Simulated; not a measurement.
Input of the run:

```
crystal:
  lattice:
    - [3.2252603919, 0.0, 0.0]
    - [0.0, 3.2252603919, 0.0]
    - [0.0, 0.0, 10.7638296755]
  atoms:
    - { symbol: Si, position: [0.0, 0.0, 0.0] }
    - { symbol: Ge, position: [0.0, 0.0, 0.670926368] }
    - { symbol: Ge, position: [0.5, 0.5, 0.8542754675] }
    - { symbol: Ge, position: [0.5, 0.5, 0.1457245325] }
    - { symbol: Ge, position: [0.0, 0.0, 0.329073632] }
    - { symbol: Ge, position: [0.5, 0.5, 0.5] }
basis:
  ecutwfc: 420
kpoints:
  mp_grid: { grid: [12, 12, 4] }
  band_path:
    path:
      - [[0.0, 0.0, 0.0], [0.0, 0.5, 0.0], [0.5, 0.5, 0.0], [0.0, 0.0, 0.0], [0.0, 0.0, 0.5], [0.0, 0.5, 0.5], [0.5, 0.5, 0.5], [0.0, 0.0, 0.5]]
      - [[0.0, 0.5, 0.0], [0.0, 0.5, 0.5]]
      - [[0.5, 0.5, 0.0], [0.5, 0.5, 0.5]]
    npoints: 14
hamiltonian:
  xc: pbe
scf:
  occupations: { method: gaussian, width: 0.1 }
  n_extra_bands: 15
output:
  forces: true
  stress: true
  eigenvalues: true
  populations: true
  dos: { projected: true, de: 0.02, nscf_kmesh: { grid: [15, 15, 5] } }
  bader: true
  write_density: true
  write_potential: true
  elf: true
  volumetric_format: npy
```

Command:
```bash
dft run input.yaml --threads 1 --pin off --max-ram 2560MiB --backend cpu --events-out ev --progress --plain --runs-dir out
```

What will the band structure look like? The path is Γ–X–M–Γ–Z–R–A–Z|X–R|M–A.

A metal: bands cross the Fermi level along this path. Bands cross the Fermi level on every line of the path. At R the nearest levels lie 0.85 eV below and 3.44 eV above the Fermi level.

The structure is an invented one, so it need not be a known or stable phase.

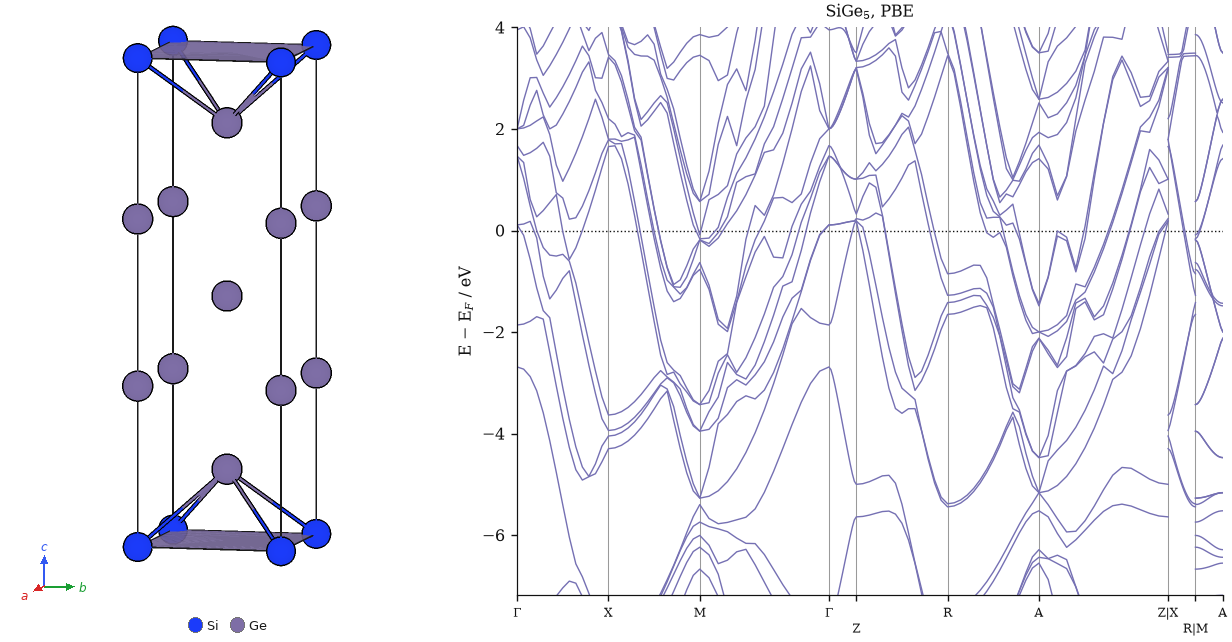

Band structure, beside the structure. Energies are counted from the Fermi level.

The PBE single point behind this (6 atoms in its input) took 69 s of wall time on one thread of Intel Xeon 6975P-C (Granite Rapids), with a peak memory of 0.76 GiB. The host was shared with other jobs. The program was a development build.
